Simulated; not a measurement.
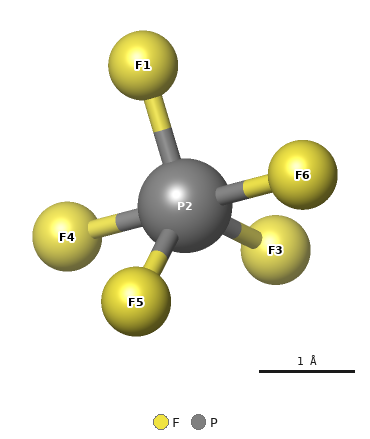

**Figure 1.** The structure (ball-and-stick view, seen at a tilt; atoms are numbered from 1 in the order of the input). Bond lengths as drawn: F–P 1.54 to 1.58 Å.

# Single-point calculation of PF$_{5}$

PF$_{5}$, computed with RKS PBE0-D4/def2-TZVPP.

The geometry comes from this level: PBE0-D4/def2-TZVP.

### Input
```yaml
crystal:
  periodic: [false, false, false]
  atoms:
    - {symbol: F, position_ang: [-0.029724, -1.188604, 0.981755]}
    - {symbol: P, position_ang: [0.000004, 0.000004, -0.000001]}
    - {symbol: F, position_ang: [-1.313889, 0.531263, -0.607423]}
    - {symbol: F, position_ang: [0.153697, -1.003060, -1.209737]}
    - {symbol: F, position_ang: [1.343607, 0.657354, -0.374339]}
    - {symbol: F, position_ang: [-0.153695, 1.003053, 1.209746]}
basis:
  gaussian: {orbitals: def2-TZVPP}
hamiltonian: {xc: pbe0, dispersion: d4}
output: {orbitals: {seedname: orbitals}}
```

Hardware: 4 threads of Arm Neoverse V2, 23 GiB of memory available, shared host.

Command:
```bash
dft run in.yaml --threads 4 --pin off --events-out ev --progress --plain --max-ram 10444MiB
```

### The program's output
```
Functional definition: PBE0
  name "PBE0"
  cite "Adamo & Barone, J. Chem. Phys. 110, 6158 (1999) doi:10.1063/1.478522"
  cite "Perdew, Burke & Ernzerhof, Phys. Rev. Lett. 77, 3865 (1996) doi:10.1103/PhysRevLett.77.3865"
  parent pbe
  parameter a = 0.25
  parameter kappa = 0.804
  parameter beta = 0.06672455060314922
  exchange = (1 - a)*pbe_x(kappa = kappa, mu = beta*pi^2/3) + a*exact_x
  correlation = pbe_c(beta = beta)
1080 factors; their error is unknown
mean field evaluation 1: about -22863.1610 eV, gradient 6.1e1 eV
mean field evaluation 2: about -22858.7545 eV, gradient 8.5e1 eV
mean field evaluation 4: about -22867.8364 eV, gradient 1.1e0 eV
mean field evaluation 8: about -22867.8972 eV, gradient 1.5e-2 eV
mean field -22867.89722464 eV, -840.3797225882 hartree, gradient 3.9e-5 eV, S^2 0.000000; 0 other end points of the search recorded, 0 dependent functions left out
reference -22867.89723867 eV, -840.3797231038 hartree; 30, 30 occupied and 167, 167 virtual orbitals, 1080 factors
Total energy: -22867.99404301 eV, -840.3832805975 hartree
```

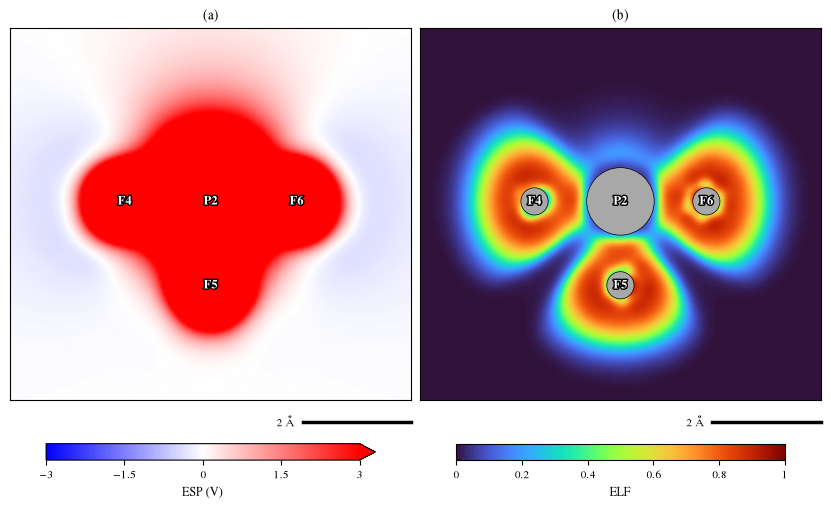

**Figure 2.** (a) molecular electrostatic potential; (b) electron localisation function on the plane of atoms F5, P2 and F6. Grey discs, where drawn, cover atomic cores. The section cuts through P and F sites. P–F (1.54 Å): the ELF peaks at about 0.80 between the atoms, which marks a polar covalent bond.

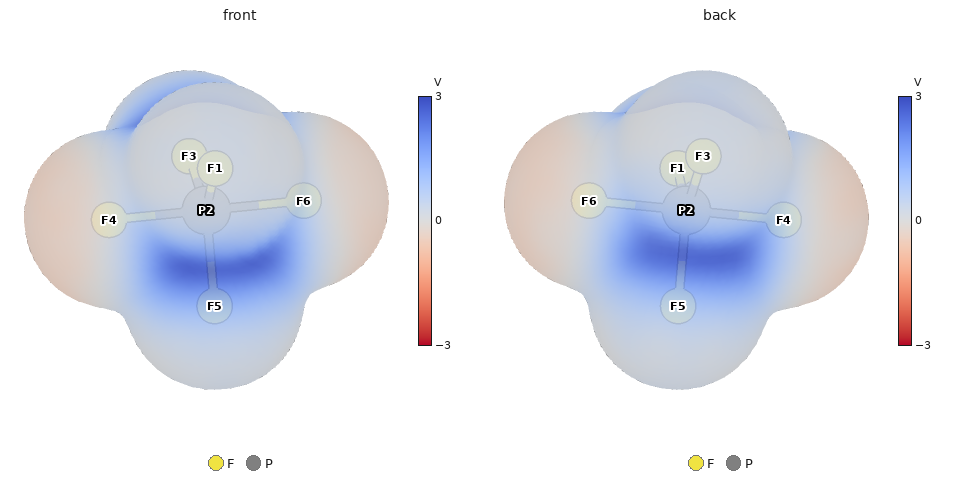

**Figure 3.** The electrostatic potential painted on the density surface at 0.004 e/bohr³, seen at a tilt and from behind; red is negative and blue positive. A positive charge is drawn to the negative regions and a negative charge to the positive ones.

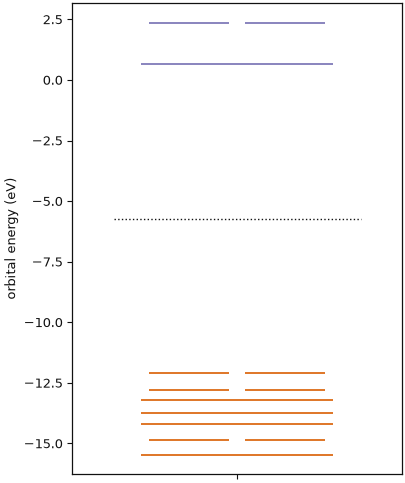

**Figure 4.** Orbital energies near the frontier; the dotted line parts filled from empty levels, and levels within 0.02 eV of each other stand side by side. Highest filled −12.10 eV, lowest empty 0.66 eV, 12.76 eV apart.

### Results in brief

| quantity | value |
| --- | --- |
| outcome | converged |
| total energy | −22867.9940 eV |
| mean-field energy | −22867.8972 eV |
| dispersion energy | −0.0968 eV |
| SCF solution under orbital rotations | stable |
| HOMO | −12.10 eV |
| LUMO | 0.66 eV |
| wall time | 1.6 s (CPU time 5.7 s) |
| peak memory | 0.45 GiB |
